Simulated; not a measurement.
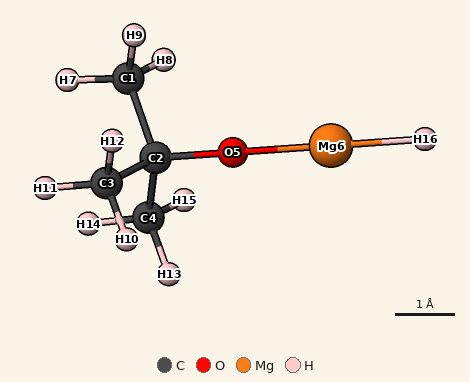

**Figure 1.** The starting structure (ball-and-stick view, seen at a tilt; atoms are numbered from 1 in the order of the input). Sticks mark near contacts. Bond lengths as drawn: C–C 1.53 Å, C–H 1.09 Å, C–O 1.39 Å, H–Mg 1.69 Å and Mg–O 1.77 Å.

## C4H10MgO: molecular dynamics (part 1 of 3)

System: C4H10MgO, SMILES CC(C)(C)[O][MgH].
Method: RKS PBE-d3bj/6-31G*.

The geometry comes from this level: PBE0-D4/def2-TZVP. Figures and captions count atoms from 1; the log counts them from 0 in places.

## Log
```
Functional definition: PBE
  name "PBE"
  cite "Perdew, Burke & Ernzerhof, Phys. Rev. Lett. 77, 3865 (1996) doi:10.1103/PhysRevLett.77.3865"
  parent pbe
  parameter kappa = 0.804
  parameter beta = 0.06672455060314922
  exchange = pbe_x(kappa = kappa, mu = beta*pi^2/3)
  correlation = pbe_c(beta = beta)
1457 factors; their error is unknown
mean field evaluation 1: about -11774.8457 eV, gradient 8.5e1 eV
mean field evaluation 2: about -11639.7416 eV, gradient 2.1e2 eV
mean field evaluation 4: about -11791.0391 eV, gradient 7.9e0 eV
mean field evaluation 8: about -11791.2762 eV, gradient 3.5e-1 eV
mean field evaluation 16: about -11791.1740 eV, gradient 9.7e-4 eV
mean field -11791.17398137 eV, -433.3176514705 hartree, gradient 3.1e-5 eV, S^2 0.000000; 0 other end points of the search recorded, 0 dependent functions left out
the calculation of the forces begins
reference -11791.17403273 eV, -433.3176533579 hartree; 27, 27 occupied and 87, 87 virtual orbitals, 1457 factors
md step     0: t =     0.00 fs  T =   700.0 K  F+E_penalty+E_count = -11791.52472097 eV  E_kin = 1.266748 eV  conserved = -11790.25797299 eV  (31 SCF iters)
these checks for a lower state are left out or cut short: starts, cluster_reference, orbital_swaps, neighbouring_geometries, increment
1457 factors; their error is unknown
mean field -11791.05133200 eV, -433.3131441893 hartree, gradient 9.0e-6 eV, S^2 0.000000; 0 other end points of the search recorded, 0 dependent functions left out
the calculation of the forces begins
reference -11791.05138326 eV, -433.3131460732 hartree; 27, 27 occupied and 87, 87 virtual orbitals, 1457 factors
md step     1: t =     1.00 fs  T =   636.9 K  F+E_penalty+E_count = -11791.40211045 eV  E_kin = 1.152508 eV  conserved = -11790.24960540 eV  (30 SCF iters, 3 dispersion substeps)
[... from here on the SCF iterations and repeated set-up lines of each step are left out, up to the last step ...]
md step     2: t =     2.00 fs  T =   533.8 K  F+E_penalty+E_count = -11791.20353645 eV  E_kin = 0.966038 eV  conserved = -11790.23752328 eV  (30 SCF iters, 3 dispersion substeps)
md step     3: t =     3.00 fs  T =   476.2 K  F+E_penalty+E_count = -11791.10043537 eV  E_kin = 0.861745 eV  conserved = -11790.23877594 eV  (30 SCF iters, 3 dispersion substeps)
md step     4: t =     4.00 fs  T =   462.5 K  F+E_penalty+E_count = -11791.08296148 eV  E_kin = 0.836950 eV  conserved = -11790.24620761 eV  (31 SCF iters, 3 dispersion substeps)
md step     5: t =     5.00 fs  T =   440.2 K  F+E_penalty+E_count = -11791.04387526 eV  E_kin = 0.796616 eV  conserved = -11790.24761720 eV  (30 SCF iters, 3 dispersion substeps)
md step     6: t =     6.00 fs  T =   391.5 K  F+E_penalty+E_count = -11790.95233870 eV  E_kin = 0.708447 eV  conserved = -11790.24445468 eV  (31 SCF iters, 3 dispersion substeps)
md step     7: t =     7.00 fs  T =   339.4 K  F+E_penalty+E_count = -11790.85360707 eV  E_kin = 0.614252 eV  conserved = -11790.24015546 eV  (29 SCF iters, 3 dispersion substeps)
md step     8: t =     8.00 fs  T =   321.3 K  F+E_penalty+E_count = -11790.81707779 eV  E_kin = 0.581388 eV  conserved = -11790.23676781 eV  (30 SCF iters, 3 dispersion substeps)
md step     9: t =     9.00 fs  T =   361.0 K  F+E_penalty+E_count = -11790.89152106 eV  E_kin = 0.653243 eV  conserved = -11790.23970952 eV  (30 SCF iters, 3 dispersion substeps)
md step    10: t =    10.00 fs  T =   431.2 K  F+E_penalty+E_count = -11791.02797518 eV  E_kin = 0.780366 eV  conserved = -11790.24951937 eV  (30 SCF iters, 3 dispersion substeps)
md step    11: t =    11.00 fs  T =   460.1 K  F+E_penalty+E_count = -11791.08452085 eV  E_kin = 0.832547 eV  conserved = -11790.25448609 eV  (30 SCF iters, 3 dispersion substeps)
md step    12: t =    12.00 fs  T =   415.7 K  F+E_penalty+E_count = -11790.99519024 eV  E_kin = 0.752187 eV  conserved = -11790.24616293 eV  (30 SCF iters, 3 dispersion substeps)
md step    13: t =    13.00 fs  T =   358.0 K  F+E_penalty+E_count = -11790.88052278 eV  E_kin = 0.647803 eV  conserved = -11790.23650856 eV  (30 SCF iters, 3 dispersion substeps)
md step    14: t =    14.00 fs  T =   353.4 K  F+E_penalty+E_count = -11790.87567227 eV  E_kin = 0.639528 eV  conserved = -11790.24057550 eV  (30 SCF iters, 3 dispersion substeps)
md step    15: t =    15.00 fs  T =   379.2 K  F+E_penalty+E_count = -11790.92946558 eV  E_kin = 0.686144 eV  conserved = -11790.24848063 eV  (31 SCF iters, 3 dispersion substeps)
md step    16: t =    16.00 fs  T =   377.1 K  F+E_penalty+E_count = -11790.92544417 eV  E_kin = 0.682433 eV  conserved = -11790.24898557 eV  (30 SCF iters, 3 dispersion substeps)
md step    17: t =    17.00 fs  T =   336.2 K  F+E_penalty+E_count = -11790.84625610 eV  E_kin = 0.608368 eV  conserved = -11790.24469182 eV  (30 SCF iters, 3 dispersion substeps)
md step    18: t =    18.00 fs  T =   289.1 K  F+E_penalty+E_count = -11790.75518184 eV  E_kin = 0.523140 eV  conserved = -11790.23963314 eV  (30 SCF iters, 3 dispersion substeps)
md step    19: t =    19.00 fs  T =   278.2 K  F+E_penalty+E_count = -11790.73218301 eV  E_kin = 0.503523 eV  conserved = -11790.23702672 eV  (30 SCF iters, 3 dispersion substeps)
md step    20: t =    20.00 fs  T =   321.1 K  F+E_penalty+E_count = -11790.81372481 eV  E_kin = 0.581158 eV  conserved = -11790.24181996 eV  (31 SCF iters, 3 dispersion substeps)
md step    21: t =    21.00 fs  T =   377.8 K  F+E_penalty+E_count = -11790.92510853 eV  E_kin = 0.683685 eV  conserved = -11790.25178192 eV  (30 SCF iters, 3 dispersion substeps)
md step    22: t =    22.00 fs  T =   376.3 K  F+E_penalty+E_count = -11790.92369008 eV  E_kin = 0.680948 eV  conserved = -11790.25435683 eV  (30 SCF iters, 3 dispersion substeps)
md step    23: t =    23.00 fs  T =   303.0 K  F+E_penalty+E_count = -11790.77909626 eV  E_kin = 0.548282 eV  conserved = -11790.24361990 eV  (30 SCF iters, 3 dispersion substeps)
md step    24: t =    24.00 fs  T =   234.7 K  F+E_penalty+E_count = -11790.64561396 eV  E_kin = 0.424666 eV  conserved = -11790.23475240 eV  (30 SCF iters, 3 dispersion substeps)
md step    25: t =    25.00 fs  T =   233.1 K  F+E_penalty+E_count = -11790.64792064 eV  E_kin = 0.421897 eV  conserved = -11790.24075654 eV  (30 SCF iters, 3 dispersion substeps)
md step    26: t =    26.00 fs  T =   262.1 K  F+E_penalty+E_count = -11790.70720644 eV  E_kin = 0.474378 eV  conserved = -11790.24860631 eV  (30 SCF iters, 3 dispersion substeps)
md step    27: t =    27.00 fs  T =   261.6 K  F+E_penalty+E_count = -11790.70464587 eV  E_kin = 0.473320 eV  conserved = -11790.24827111 eV  (30 SCF iters, 3 dispersion substeps)
md step    28: t =    28.00 fs  T =   226.1 K  F+E_penalty+E_count = -11790.63442281 eV  E_kin = 0.409208 eV  conserved = -11790.24330300 eV  (30 SCF iters, 3 dispersion substeps)
md step    29: t =    29.00 fs  T =   193.8 K  F+E_penalty+E_count = -11790.56965548 eV  E_kin = 0.350755 eV  conserved = -11790.23802719 eV  (30 SCF iters, 3 dispersion substeps)
these checks for a lower state are left out or cut short: starts, cluster_reference, orbital_swaps, neighbouring_geometries, increment
1457 factors; their error is unknown
mean field -11790.24898051 eV, -433.2836583160 hartree, gradient 2.5e-5 eV, S^2 0.000000; 0 other end points of the search recorded, 0 dependent functions left out
the calculation of the forces begins
reference -11790.24903198 eV, -433.2836602074 hartree; 27, 27 occupied and 87, 87 virtual orbitals, 1457 factors
1457 factors; their error is unknown
mean field evaluation 256: about -11774.3648 eV, gradient 8.3e1 eV
mean field -11790.24898051 eV, -433.2836583160 hartree, gradient 3.3e-5 eV, S^2 0.000000; 1 other end points of the search recorded, 0 dependent functions left out
the calculation of the forces begins
reference -11790.24903198 eV, -433.2836602074 hartree; 27, 27 occupied and 87, 87 virtual orbitals, 1457 factors
md step    30: t =    30.00 fs  T =   207.6 K  F+E_penalty+E_count = -11790.59179154 eV  E_kin = 0.375765 eV  conserved = -11790.23620141 eV  (32 SCF iters, 3 dispersion substeps)
```

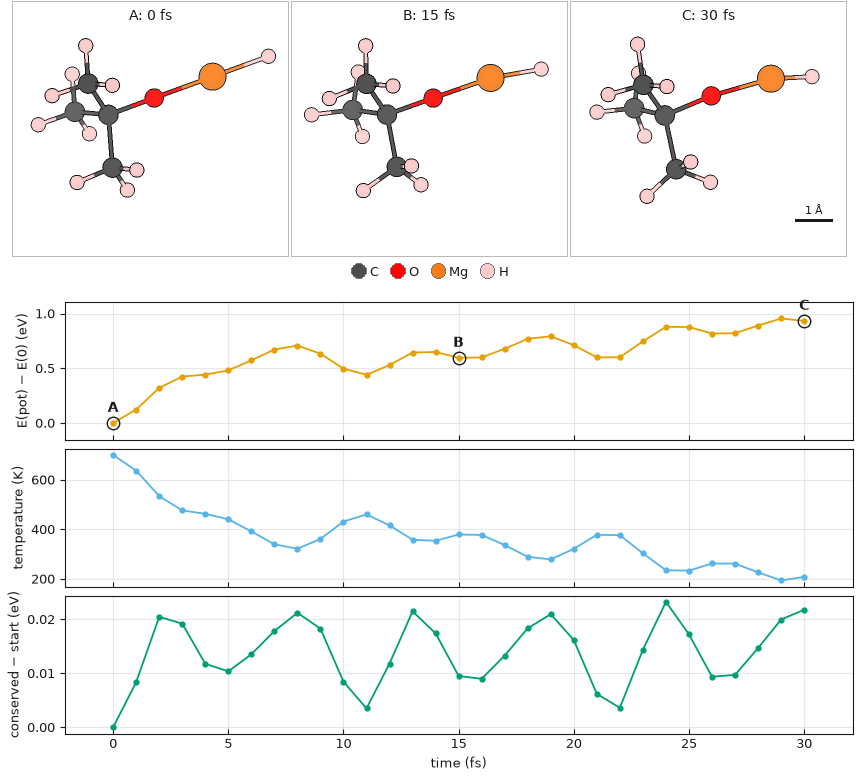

**Figure 2.** Frames of the molecular dynamics (ball-and-stick, seen at a tilt) above the curves, on which the letters mark them. The trajectory kept here has 31 frames over 30 fs. The temperature starts at 700 K, ranges from 194 to 700 K and averages 291 K over the second half. The potential energy ends 0.933 eV above its first value. The conserved quantity stays within 0.023 eV. After an unweighted best fit of the last frame on the first, the root-mean-square displacement is 0.40 Å, and H16 has moved furthest (0.88 Å).

```
Total energy: -11790.59184301 eV, -433.2962582804 hartree
Atom 0 at     0.078149    -1.474428     0.682246 Å, force    -1.506167    -0.564196     0.882673 eV/Å
Atom 1 at     0.087531    -0.131791    -0.117198 Å, force    -0.141656    -0.005988     2.143112 eV/Å
Atom 2 at     1.541574     0.527749    -0.022070 Å, force    -0.994769     0.202444     1.628140 eV/Å
Atom 3 at    -0.554399    -0.342055    -1.462427 Å, force    -1.424440     1.414616    -0.826682 eV/Å
Atom 4 at    -0.725460     0.760169     0.617098 Å, force    -0.234332     0.175219     0.266043 eV/Å
Atom 5 at    -1.700496     2.098457     1.315952 Å, force     0.044612     0.034569    -0.596980 eV/Å
Atom 6 at     0.683028    -2.299189     0.326197 Å, force     0.633555    -0.289417    -0.903100 eV/Å
Atom 7 at    -1.003906    -1.934213     0.699551 Å, force     1.566802     0.995360     0.192956 eV/Å
Atom 8 at     0.470299    -1.347458     1.731775 Å, force    -0.659978     0.267574    -0.524315 eV/Å
Atom 9 at     1.412475     1.653349     0.027264 Å, force     0.141665    -0.906510    -0.704929 eV/Å
Atom 10 at     2.320628     0.208074    -0.726151 Å, force    -0.006140    -0.082699    -0.098456 eV/Å
Atom 11 at     1.838945     0.291847     1.061861 Å, force     0.119341     0.080471    -1.292534 eV/Å
Atom 12 at    -0.320870     0.530495    -2.072365 Å, force     0.301668     0.315679    -0.549903 eV/Å
Atom 13 at    -0.156606    -1.208781    -1.920690 Å, force     0.581484    -1.284791    -0.960747 eV/Å
Atom 14 at    -1.712703    -0.375461    -1.564396 Å, force     1.569131    -0.260728     1.015041 eV/Å
Atom 15 at    -2.612876     3.539781     1.025880 Å, force     0.009225    -0.091603     0.329680 eV/Å
Dipole moment:     0.041241    -0.105738     0.331115 e Å
```

## Trajectory as extended XYZ (Å, eV, eV/Å), 31 frames, from step=0 to step=30
```
16
Properties=species:S:1:pos:R:3:forces:R:3 step=0 time_fs=0.0 energy=-11791.52472 temperature=700.0
C     0.0124   -1.4007    0.7363   -0.0080  -0.0333   0.0293
C     0.0798   -0.1002   -0.0609    0.1556  -0.1847  -0.1189
C     1.5199    0.4059   -0.1012    0.0388   0.0226   0.0034
C    -0.4221   -0.3404   -1.4828   -0.0216  -0.0004  -0.0396
O    -0.7219    0.8524    0.5512   -0.1338   0.1566   0.1004
Mg   -1.7347    2.0686    1.3342   -0.1309   0.1575   0.1015
H     0.6316   -2.1822    0.2881    0.2030  -0.2722  -0.1384
H    -1.0189   -1.7601    0.7785   -0.3444  -0.1307   0.0255
H     0.3590   -1.2306    1.7588    0.1109   0.0444   0.3494
H     1.5709    1.3436   -0.6602    0.0309   0.3192  -0.1829
H     2.1888   -0.3159   -0.5774    0.2367  -0.2319  -0.1573
H     1.8795    0.5910    0.9141    0.1329   0.0706   0.3372
H    -0.3875    0.5909   -2.0537    0.0026   0.3083  -0.2031
H     0.1828   -1.0869   -2.0043    0.1934  -0.2484  -0.1879
H    -1.4571   -0.6908   -1.4595   -0.3509  -0.1153  -0.0071
H    -2.7053    3.2326    2.0834   -0.1152   0.1378   0.0886
16
Properties=species:S:1:pos:R:3:forces:R:3 step=1 time_fs=1.0 energy=-11791.40211 temperature=636.9
C     0.0076   -1.3970    0.7375    1.5931  -0.3360  -0.6300
C     0.0853   -0.0966   -0.0645   -0.1579  -0.4098   0.0489
C     1.5145    0.4107   -0.0857    0.0294  -0.4858  -0.9203
C    -0.4292   -0.3420   -1.4880    1.3499   0.0632  -0.6130
O    -0.7176    0.8492    0.5538   -0.2747   0.2723   0.1091
Mg   -1.7317    2.0670    1.3341    0.0689  -0.0802  -0.0734
H     0.6437   -2.1956    0.2917   -0.1178   0.2058  -0.0005
H    -0.9799   -1.7777    0.7773   -1.5544  -0.4316   0.0986
H     0.3806   -1.2467    1.7431    0.1184   0.1976   0.6988
H     1.5441    1.3485   -0.6242    0.0892   0.6447  -0.4525
H     2.1586   -0.3138   -0.6104    0.2262   0.0397   0.0888
H     1.8832    0.6000    0.9036    0.3661  -0.0041   1.0105
H    -0.4196    0.5951   -2.0744    0.2232  -0.0306  -0.0063
H     0.1694   -1.1290   -2.0261   -0.3003   0.5236   0.2653
H    -1.4448   -0.6580   -1.4606   -1.3412  -0.5497   0.1293
H    -2.6907    3.2349    2.0135   -0.3180   0.3810   0.2469
16
Properties=species:S:1:pos:R:3:forces:R:3 step=2 time_fs=2.0 energy=-11791.20354 temperature=533.8
C     0.0041   -1.3937    0.7383    2.6598  -0.6006  -0.9543
C     0.0906   -0.0933   -0.0680   -0.5098  -0.6170   0.2330
C     1.5091    0.4150   -0.0709    0.1693  -0.7399  -1.6838
C    -0.4352   -0.3436   -1.4937    2.0824   0.1183  -1.0227
O    -0.7135    0.8461    0.5564   -0.3959   0.3650   0.1054
Mg   -1.7287    2.0654    1.3340    0.2397  -0.2902  -0.2046
H     0.6546   -2.2070    0.2954   -0.3554   0.5620   0.0749
H    -0.9557   -1.7995    0.7770   -2.2277  -0.5959   0.1508
H     0.4032   -1.2610    1.7342    0.0450   0.2956   0.7958
H     1.5182    1.3596   -0.5926    0.1353   0.7368  -0.5666
H     2.1305   -0.3113   -0.6426    0.2043   0.3363   0.3668
H     1.8904    0.6090    0.9028    0.4880  -0.1169   1.3373
H    -0.4496    0.5990   -2.0952    0.4275  -0.3327   0.1796
H     0.1531   -1.1661   -2.0454   -0.6079   1.0755   0.5749
H    -1.4454   -0.6304   -1.4605   -1.8598  -0.7957   0.2501
H    -2.6791    3.2408    1.9459   -0.4948   0.5996   0.3632
16
Properties=species:S:1:pos:R:3:forces:R:3 step=3 time_fs=3.0 energy=-11791.10044 temperature=476.2
C     0.0027   -1.3907    0.7382    2.7136  -1.0266  -0.8856
C     0.0955   -0.0905   -0.0714   -0.8840  -0.7867   0.4210
C     1.5039    0.4189   -0.0575    0.4685  -0.5743  -2.0396
C    -0.4396   -0.3451   -1.5002    1.7930   0.0576  -1.1675
O    -0.7096    0.8432    0.5591   -0.4908   0.4295   0.0881
Mg   -1.7255    2.0637    1.3338    0.3431  -0.4239  -0.2734
H     0.6622   -2.2131    0.2997   -0.4678   0.7381   0.0697
H    -0.9529   -1.8270    0.7782   -1.9135  -0.3794   0.1633
H     0.4263   -1.2725    1.7329   -0.1300   0.3421   0.6250
H     1.4935    1.3777   -0.5663    0.1830   0.5443  -0.4969
H     2.1043   -0.3056   -0.6713    0.2321   0.5643   0.6025
H     1.9023    0.6168    0.9148    0.4037  -0.2901   1.1291
H    -0.4755    0.5997   -2.1142    0.5930  -0.5227   0.3074
H     0.1310   -1.1929   -2.0592   -0.7107   1.3497   0.7145
H    -1.4637   -0.6104   -1.4579   -1.5252  -0.7676   0.3222
H    -2.6723    3.2525    1.8818   -0.6082   0.7456   0.4201
16
Properties=species:S:1:pos:R:3:forces:R:3 step=4 time_fs=4.0 energy=-11791.08296 temperature=462.5
C     0.0035   -1.3887    0.7374    1.9960  -1.5655  -0.5369
C     0.0997   -0.0884   -0.0744   -1.2508  -0.9105   0.5956
C     1.4990    0.4222   -0.0457    0.8489  -0.0658  -1.9918
C    -0.4424   -0.3465   -1.5076    0.7372  -0.0458  -1.0116
O    -0.7060    0.8406    0.5619   -0.5599   0.4651   0.0598
Mg   -1.7223    2.0617    1.3335    0.3505  -0.4410  -0.2763
H     0.6652   -2.2120    0.3047   -0.4522   0.7272  -0.0084
H    -0.9685   -1.8582    0.7809   -0.8989   0.1570   0.1395
H     0.4481   -1.2806    1.7376   -0.3685   0.3552   0.2901
H     1.4706    1.4010   -0.5449    0.2416   0.1571  -0.3004
H     2.0804   -0.2945   -0.6942    0.3320   0.6718   0.7418
H     1.9180    0.6219    0.9376    0.1402  -0.4909   0.5129
H    -0.4957    0.5954   -2.1304    0.7024  -0.5714   0.3553
H     0.1021   -1.2068   -2.0661   -0.6268   1.3398   0.6879
H    -1.4967   -0.5978   -1.4523   -0.5615  -0.5620   0.3275
H    -2.6713    3.2713    1.8218   -0.6302   0.7797   0.4149
```

Time and hardware: the run behind this (16 atoms in its input) took 58 s (wall time) on 4 threads of Arm Neoverse V1. The command was `dft run in.yaml --threads 4 --pin off --events-out ev --progress --plain --max-ram 11315MiB`. The host was shared, and the program was a development build.
